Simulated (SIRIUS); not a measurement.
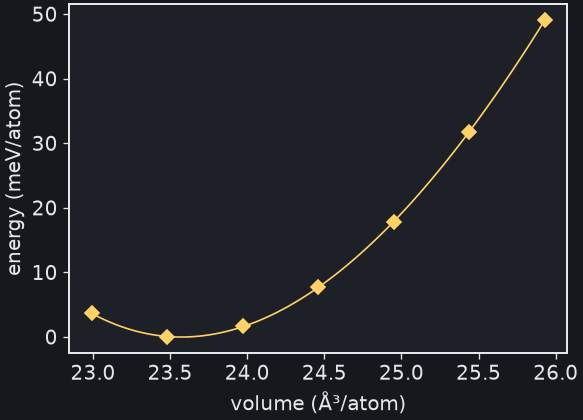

The picture above shows the energy against volume.

How it was computed, with SIRIUS 7.12.0: all-electron LAPW DFT, no spin polarisation; energies at scaled volumes of the given cell, shape and fractions fixed, counted from the fit's minimum, third-order Birch-Murnaghan fit. Level: PBEsol.

For which of these solids was it computed?
A. ZnSe, F-43m (No. 216)
B. TiTeS, P3m1 (No. 156)
C. TiAs, P6_3/mmc (No. 194)

Answer. B, TiTeS: energy from 0.05 meV/atom to 49.01 meV/atom, V0 23.57 Å³/atom, B0 78.5 GPa. The others give: ZnSe, energy from −0.06 meV/atom to 25.16 meV/atom, V0 22.33 Å³/atom, B0 64.3 GPa; TiAs, energy from 0.54 meV/atom to 49.79 meV/atom, V0 17.15 Å³/atom, B0 130 GPa.

For TiAs, limits of the calculation: shape and atomic fractions are frozen while scaling, which makes layered, chain and framework solids too stiff.

For TiTeS, limits of the calculation: shape and atomic fractions are frozen while scaling, which makes layered, chain and framework solids too stiff.

Time and hardware: 3 timed runs behind this (PBEsol equation of state; inputs of 2 to 4 atoms) needed 6.1 to 41 min of wall time each, on one thread of various Arm Neoverse and Intel Xeon processors. The hosts were shared, so the times are rough.
